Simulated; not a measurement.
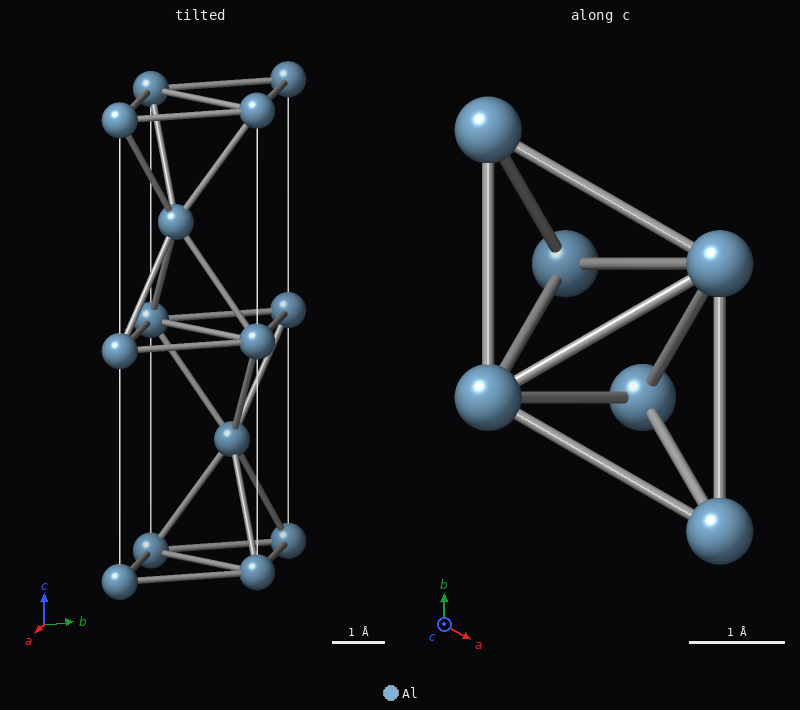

Structure drawing (ball-and-stick), viewed slightly off an axis and along the c axis. The frame is the conventional unit cell; atoms at its boundary are shown with their periodic copies.

Describe the arrangement of the atoms.

The element is aluminium. The symmetry is that of P6_3/mmc (No. 194), on a primitive hexagonal lattice. The arrangement is known as double hexagonal close-packed (α-La type). The cell holds four atoms. The coordination shell of Al holds twelve Al at about 2.8 Å. The bonds build a three-dimensional framework.

Its origin is a structure listed in the Materials Project. The structure drawn was relaxed with DFT LDA, scalar-relativistic, plane waves, PAW.

Time and hardware: the LDA cell relaxation behind this (4 atoms in its input) took 39 s on one thread of Intel Xeon Platinum 8259CL (Skylake/Cascade Lake), with a peak memory of 0.48 GiB. The host was shared, and the program was a development build.
